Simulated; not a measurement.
**SiO+ (quartet): one geometry, many settings at distance Si1–O2 = 5.752 Å**

Aim: run SiO+ (quartet) at one geometry under a spread of methods and options, and see what each costs and gives.

Method: the settings change from run to run; program: unnamed code, Gaussian basis.

19 further runs of the same task are left out: 12 that didn't finish, 7 set aside as unsound or not needed.

## (1) The system

The geometry derives from a PBE0/def2-TZVP stationary point (not a proven minimum). One bond is set to the value named and the two fragments are kept rigid.

2 atoms, charge 1, spin multiplicity 4.

Atoms are counted from 1 here; the program's logs count them from 0.

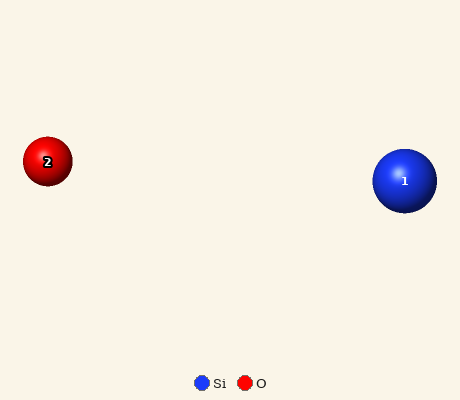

The structure; silicon blue, oxygen red; atoms are numbered from 1 in the order of the file.

## (2) HF/6-31G

The input, in.yaml:

```yaml
crystal:
  periodic: [false, false, false]
  atoms:
    - {symbol: Si, position_ang: [0.000000, 0.000000, 0.000000]}
    - {symbol: O, position_ang: [0.000000, 0.000000, 5.752000]}
basis:
  gaussian: {orbitals: 6-31G}
total_charge: 1
magnetization: {spin_polarized: false, initial_magnetization: 3}
hamiltonian: {xc: hf}
scf: {lower_state_search: off}
output: {forces: true, orbitals: {seedname: orbitals}}
```

Run with:

```console
> dft run in.yaml --threads 1 --pin off --events-out ev --progress --plain --max-ram 2393MiB
```

Log:

```text
Functional definition: HF
  name "HF"
  cite "Fock, Z. Phys. 61, 126 (1930) doi:10.1007/BF01340294"
  parent pbe
  exchange = exact_x
  correlation = 0
these checks for a lower state are left out or cut short: stability, starts, cluster_reference, orbital_swaps, neighbouring_geometries, increment
215 factors; integrals over basis functions are off by at most 1.5e-4 eV
mean field evaluation 1: about -9861.3176 eV, gradient 5.4e1 eV
mean field evaluation 2: about -9861.3298 eV, gradient 5.4e1 eV
mean field evaluation 4: about -9862.7646 eV, gradient 5.1e1 eV
mean field evaluation 8: about -9863.5665 eV, gradient 4.8e1 eV
mean field evaluation 16: about -9886.5785 eV, gradient 1.1e-1 eV
mean field -9886.57851797 eV, -363.3250591716 hartree, gradient 5.6e-7 eV, S^2 3.750000; 0 other end points of the search recorded, 0 dependent functions left out
the calculation of the forces begins
reference -9886.57851797 eV, -363.3250591716 hartree; 12, 9 occupied and 10, 13 virtual orbitals, 215 factors
Total energy: -9886.57851797 eV, -363.3250591716 hartree
Atom 0 at     0.000000     0.000000     0.000000 Å, force    -0.000000     0.000000    -0.002203 eV/Å
Atom 1 at     0.000000     0.000000     5.752000 Å, force    -0.000000    -0.000000     0.002203 eV/Å
Dipole moment:     0.000000    -0.000000    -2.083437 e Å
Checks for a lower state left out: stability, starts, cluster_reference, orbital_swaps, neighbouring_geometries, increment
```

Run time: 0.12 s. Hardware: 1 thread of Intel Xeon 6975P-C, shared host.

## (3) CCSDT(Q)/B on UHF/cc-pVDZ

The input, in.yaml:

```yaml
crystal:
  periodic: [false, false, false]
  atoms:
    - {symbol: Si, position_ang: [0.000000, 0.000000, 0.000000]}
    - {symbol: O, position_ang: [0.000000, 0.000000, 5.752000]}
basis:
  gaussian: {orbitals: cc-pVDZ}
total_charge: 1
magnetization: {spin_polarized: true, initial_magnetization: 3}
correlation: {method: ccsdt_q_b, electrons: outside_noble_gas}
accuracy: high
output: {forces: true}
```

Same command.

Log:

```text
Functional definition: HF
  name "HF"
  cite "Fock, Z. Phys. 61, 126 (1930) doi:10.1007/BF01340294"
  parent pbe
  exchange = exact_x
  correlation = 0
497 factors; integrals over basis functions are off by at most 3.7e-9 eV
mean field evaluation 1: about -9862.3333 eV, gradient 4.1e1 eV
mean field evaluation 2: about -9862.4090 eV, gradient 4.0e1 eV
mean field evaluation 4: about -9863.5976 eV, gradient 3.7e1 eV
mean field evaluation 8: about -9865.8431 eV, gradient 3.0e1 eV
mean field evaluation 16: about -9887.5602 eV, gradient 1.1e-5 eV
mean field evaluation 32: about -9887.5832 eV, gradient 2.6e-1 eV
mean field evaluation 64: about -9887.4366 eV, gradient 5.1e0 eV
mean field evaluation 96: about -9887.5847 eV, gradient 3.0e-2 eV
mean field evaluation 128: about -9887.5583 eV, gradient 1.1e-5 eV
mean field evaluation 160: about -9887.5593 eV, gradient 8.3e-1 eV
mean field evaluation 192: about -9887.5874 eV, gradient 2.5e-2 eV
mean field evaluation 224: about -9887.5790 eV, gradient 2.6e-2 eV
mean field evaluation 256: about -9887.5870 eV, gradient 2.2e-2 eV
mean field evaluation 288: about -9887.5873 eV, gradient 9.8e-3 eV
mean field evaluation 320: about -9887.5601 eV, gradient 6.3e-3 eV
mean field evaluation 352: about -9881.9327 eV, gradient 1.2e1 eV
mean field evaluation 384: about -9882.9297 eV, gradient 7.7e-1 eV
mean field evaluation 416: about -9887.5602 eV, gradient 5.9e-4 eV
mean field evaluation 448: about -9887.5306 eV, gradient 1.7e0 eV
mean field evaluation 480: about -9887.5508 eV, gradient 2.0e0 eV
mean field evaluation 512: about -9887.5828 eV, gradient 8.8e-2 eV
mean field evaluation 544: about -9887.5863 eV, gradient 3.2e-1 eV
mean field evaluation 576: about -9887.5829 eV, gradient 1.2e-3 eV
mean field evaluation 608: about -9887.5582 eV, gradient 8.7e-2 eV
mean field evaluation 640: about -9887.5602 eV, gradient 3.0e-4 eV
mean field evaluation 672: about -9883.2658 eV, gradient 2.7e0 eV
mean field evaluation 704: about -9882.8362 eV, gradient 1.1e-1 eV
mean field evaluation 736: about -9881.7017 eV, gradient 6.2e-3 eV
mean field evaluation 768: about -9882.6555 eV, gradient 1.6e-1 eV
mean field evaluation 800: about -9882.6519 eV, gradient 6.2e-1 eV
mean field evaluation 832: about -9886.5428 eV, gradient 1.4e1 eV
mean field evaluation 864: about -9887.5845 eV, gradient 5.2e-1 eV
mean field evaluation 896: about -9887.5554 eV, gradient 5.2e-1 eV
mean field evaluation 928: about -9887.5571 eV, gradient 4.9e-1 eV
mean field evaluation 960: about -9887.5856 eV, gradient 3.7e-1 eV
mean field evaluation 992: about -9887.5873 eV, gradient 2.7e-2 eV
mean field evaluation 1024: about -9887.5602 eV, gradient 2.7e-2 eV
mean field evaluation 1056: about -9887.5202 eV, gradient 5.1e-1 eV
mean field evaluation 1088: about -9887.5743 eV, gradient 2.0e0 eV
mean field evaluation 1120: about -9887.5500 eV, gradient 2.0e0 eV
mean field evaluation 1152: about -9887.5202 eV, gradient 5.1e-1 eV
mean field -9887.58730484 eV, -363.3621314054 hartree, gradient 4.1e-9 eV, S^2 3.766960; 22 other end points of the search recorded, 0 dependent functions left out
determinant -9887.58730484 eV, -363.3621314054 hartree, with singles and doubles -9892.21869943 eV, -363.5323320174 hartree
determinant -9887.58285408 eV, -363.3619678432 hartree, with singles and doubles -9892.21450791 eV, -363.5321779820 hartree
determinant -9887.56016228 eV, -363.3611339349 hartree, with singles and doubles -9892.19145099 eV, -363.5313306558 hartree
determinant -9887.55894552 eV, -363.3610892198 hartree, with singles and doubles -9892.19034798 eV, -363.5312901210 hartree
determinant -9887.55825997 eV, -363.3610640263 hartree, with singles and doubles -9892.18970870 eV, -363.5312666276 hartree
determinant -9887.58730484 eV, -363.3621314054 hartree, with singles and doubles -9892.21862586 eV, -363.5323293137 hartree
determinant -9887.58285408 eV, -363.3619678432 hartree, with singles and doubles -9892.21451537 eV, -363.5321782560 hartree
determinant -9887.56016228 eV, -363.3611339349 hartree, with singles and doubles -9892.19164540 eV, -363.5313378000 hartree
determinant -9887.55894552 eV, -363.3610892198 hartree, with singles and doubles -9892.19049719 eV, -363.5312956041 hartree
determinant -9887.55825997 eV, -363.3610640263 hartree, with singles and doubles -9892.18985905 eV, -363.5312721530 hartree
6 core orbitals not correlated: weight in the atoms' cores, before any rotation towards them, 1.000 or more for the frozen orbitals, at most 0.000 for the correlated occupied ones
reference -9887.58730484 eV, -363.3621314054 hartree; 6, 3 occupied and 20, 23 virtual orbitals, 497 factors
second order -3.72078902 eV of doubles, -0.00000000 eV of singles
cycle   1  -4.36438844 eV  change   -6.4e-1 eV  update   6.3e-2
cycle   2  -4.67456395 eV  change   -3.1e-1 eV  update   2.7e-2
cycle   3  -4.68001012 eV  change   -5.4e-3 eV  update   5.0e-3
cycle   4  -4.68058488 eV  change   -5.7e-4 eV  update   1.2e-3
cycle   5  -4.68053631 eV  change    4.9e-5 eV  update   4.6e-4
cycle   6  -4.68050012 eV  change    3.6e-5 eV  update   2.5e-4
cycle   7  -4.68051996 eV  change   -2.0e-5 eV  update   1.6e-4
cycle   8  -4.68060382 eV  change   -8.4e-5 eV  update   7.3e-5
cycle   9  -4.68061528 eV  change   -1.1e-5 eV  update   5.3e-5
cycle  10  -4.68061052 eV  change    4.8e-6 eV  update   4.8e-5
cycle  11  -4.68061213 eV  change   -1.6e-6 eV  update   4.3e-5
cycle  12  -4.68060294 eV  change    9.2e-6 eV  update   4.2e-5
cycle  13  -4.68060722 eV  change   -4.3e-6 eV  update   4.0e-5
cycle  14  -4.68060678 eV  change    4.4e-7 eV  update   4.5e-5
cycle  15  -4.68061410 eV  change   -7.3e-6 eV  update   5.6e-5
cycle  16  -4.68061299 eV  change    1.1e-6 eV  update   2.6e-4
cycle  17  -4.68060610 eV  change    6.9e-6 eV  update   7.4e-4
cycle  18  -4.68060562 eV  change    4.8e-7 eV  update   2.6e-3
cycle  19  -4.68061271 eV  change   -7.1e-6 eV  update   2.2e-3
cycle  20  -4.68061622 eV  change   -3.5e-6 eV  update   1.3e-3
cycle  21  -4.68061750 eV  change   -1.3e-6 eV  update   2.3e-4
cycle  22  -4.68061704 eV  change    4.6e-7 eV  update   2.1e-4
cycle  23  -4.68061559 eV  change    1.5e-6 eV  update   3.0e-4
cycle  24  -4.68061553 eV  change    5.8e-8 eV  update   9.6e-5
cycle  25  -4.68061565 eV  change   -1.2e-7 eV  update   1.7e-5
cycle  26  -4.68061591 eV  change   -2.6e-7 eV  update   4.3e-6
cycle  27  -4.68061611 eV  change   -2.0e-7 eV  update   6.1e-6
cycle  28  -4.68061615 eV  change   -4.6e-8 eV  update   1.2e-5
cycle  29  -4.68061613 eV  change    1.8e-8 eV  update   8.0e-6
cycle  30  -4.68061611 eV  change    2.8e-8 eV  update   1.3e-5
cycle  31  -4.68061606 eV  change    4.3e-8 eV  update   9.0e-7
cycle  32  -4.68061605 eV  change    1.6e-8 eV  update   6.7e-6
cycle  33  -4.68061605 eV  change  -7.1e-10 eV  update   4.7e-6
cycle  34  -4.68061606 eV  change   -1.7e-8 eV  update   4.4e-6
cycle  35  -4.68061609 eV  change   -3.0e-8 eV  update   1.3e-6
cycle  36  -4.68061614 eV  change   -4.1e-8 eV  update   4.5e-6
cycle  37  -4.68061610 eV  change    3.1e-8 eV  update   3.2e-6
cycle  38  -4.68061607 eV  change    3.1e-8 eV  update   2.6e-6
cycle  39  -4.68061604 eV  change    3.0e-8 eV  update   3.5e-6
cycle  40  -4.68061603 eV  change    1.3e-8 eV  update   3.7e-6
cycle  41  -4.68061603 eV  change  -9.8e-11 eV  update   3.3e-6
cycle  42  -4.68061604 eV  change   -7.3e-9 eV  update   4.7e-6
cycle  43  -4.68061604 eV  change   -5.6e-9 eV  update   6.2e-6
cycle  44  -4.68061605 eV  change   -3.7e-9 eV  update   3.1e-6
cycle  45  -4.68061605 eV  change   1.6e-10 eV  update   2.5e-6
cycle  46  -4.68061605 eV  change   6.7e-10 eV  update   3.1e-6
cycle  47  -4.68061605 eV  change    1.3e-9 eV  update   4.7e-6
cycle  48  -4.68061604 eV  change    1.7e-9 eV  update   2.8e-6
cycle  49  -4.68061604 eV  change   5.2e-10 eV  update   2.1e-6
cycle  50  -4.68061604 eV  change   1.1e-10 eV  update   1.3e-6
cycle  51  -4.68061604 eV  change  -5.0e-10 eV  update   1.6e-6
cycle  52  -4.68061604 eV  change  -9.0e-10 eV  update   1.5e-7
cycle  53  -4.68061605 eV  change  -7.0e-10 eV  update   3.4e-7
cycle  54  -4.68061605 eV  change  -1.7e-10 eV  update   2.2e-7
cycle  55  -4.68061605 eV  change   1.7e-10 eV  update   1.6e-7
cycle  56  -4.68061604 eV  change   2.9e-10 eV  update   3.8e-8
cycle  57  -4.68061604 eV  change   1.2e-10 eV  update   9.1e-8
cycle  58  -4.68061604 eV  change   1.8e-10 eV  update   7.8e-7
cycle  59  -4.68061604 eV  change   1.3e-10 eV  update   1.1e-6
cycle  60  -4.68061604 eV  change  -2.0e-10 eV  update   5.9e-7
cycle  61  -4.68061604 eV  change  -1.2e-10 eV  update   1.4e-7
cycle  62  -4.68061604 eV  change  -9.1e-11 eV  update   8.8e-8
cycle  63  -4.68061604 eV  change  -5.2e-11 eV  update   2.2e-8
cycle  64  -4.68061604 eV  change  -1.6e-11 eV  update   6.4e-8
cycle  65  -4.68061604 eV  change   8.0e-12 eV  update   9.8e-8
cycle  66  -4.68061604 eV  change   1.5e-11 eV  update   3.4e-8
cycle  67  -4.68061604 eV  change   1.9e-11 eV  update   7.0e-9
cycle  68  -4.68061604 eV  change   2.9e-12 eV  update   4.1e-8
cycle  69  -4.68061604 eV  change   3.3e-12 eV  update   6.4e-8
cycle  70  -4.68061604 eV  change   2.4e-12 eV  update   4.1e-8
cycle  71  -4.68061604 eV  change  -1.1e-12 eV  update   1.4e-8
cycle  72  -4.68061604 eV  change  -4.2e-13 eV  update   2.0e-9
cycle  73  -4.68061604 eV  change  -1.3e-13 eV  update   6.1e-9
cycle  74  -4.68061604 eV  change  -8.8e-14 eV  update   5.4e-9
cycle  75  -4.68061604 eV  change  -1.8e-13 eV  update   3.4e-9
cycle  76  -4.68061604 eV  change  -1.2e-13 eV  update   1.2e-9
cycle  77  -4.68061604 eV  change  -1.4e-13 eV  update  6.4e-10
perturbative correction -0.00186415 eV, -0.0000685064 hartree
the calculation of the forces begins
Total energy: -9892.26978504 eV, -363.5342093788 hartree
Atom 0 at     0.000000     0.000000     0.000000 Å, force    -0.000000    -0.000000     0.012925 eV/Å
Atom 1 at     0.000000     0.000000     5.752000 Å, force     0.000000     0.000000    -0.012925 eV/Å
Dipole moment:    -0.000000    -0.000000    -2.084002 e Å
```

Wall time 53 s (1 thread of Intel Xeon 6975P-C, shared host); peak memory 0.6 GiB.

From the report: ⟨S²⟩ of the determinant 3.767 (pure quartet: 3.75); correlation -4.6825 eV; T1 0.007; largest double amplitude 0.11.

(Part 1 of 2 ends here.)
